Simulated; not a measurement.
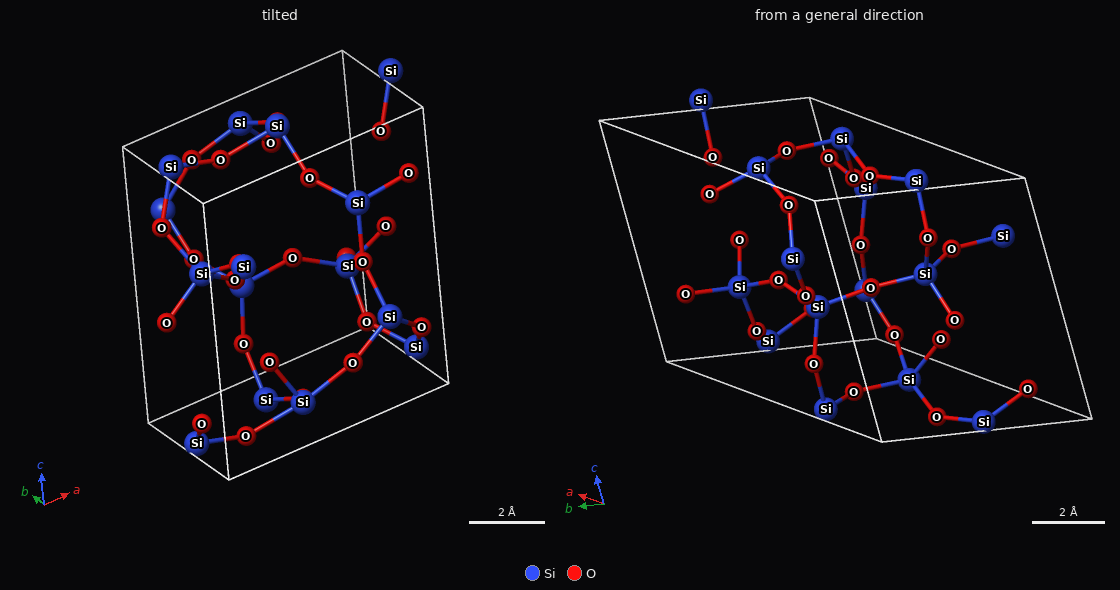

A ball-and-stick rendering, viewed slightly off an axis and from a general direction. The frame is the supercell; atoms at its boundary are shown with their periodic copies. The host is SiO₂, in a cell of 27 sites, and the cell carries a charge of -1.

> Which defect is modelled here, and what are its neighbours?

An interstitial oxygen atom. It is bonded to one Si at about 1.7 Å.

Level of theory: DFT PBE, scalar-relativistic, plane waves, PAW. Settings were cutoff 420 eV, k-grid 2×2×2, Gaussian smearing of 0.01 eV, collinear spins.

> Is the defect magnetic?

Yes, a net moment of 1.0 μB per cell in this solution.

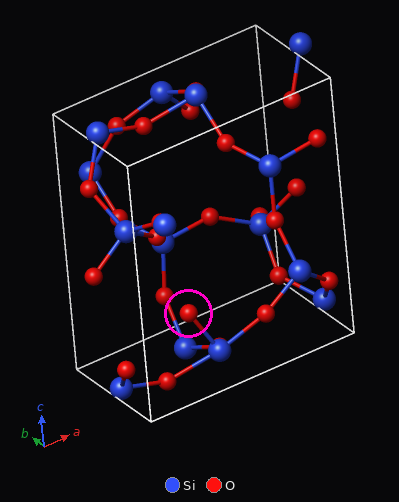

The same cell with a ring at the defect's site.

The atoms were relaxed in the host's cell with DFT PBE, scalar-relativistic, plane waves, PAW.

The PBE relaxation behind this (28 atoms in its input) needed 49 s of wall time on 4 threads of AMD EPYC 9R45 (Zen 5), with a peak memory of 1.2 GiB. The machine was shared, so the time is rough. The program was a development build.
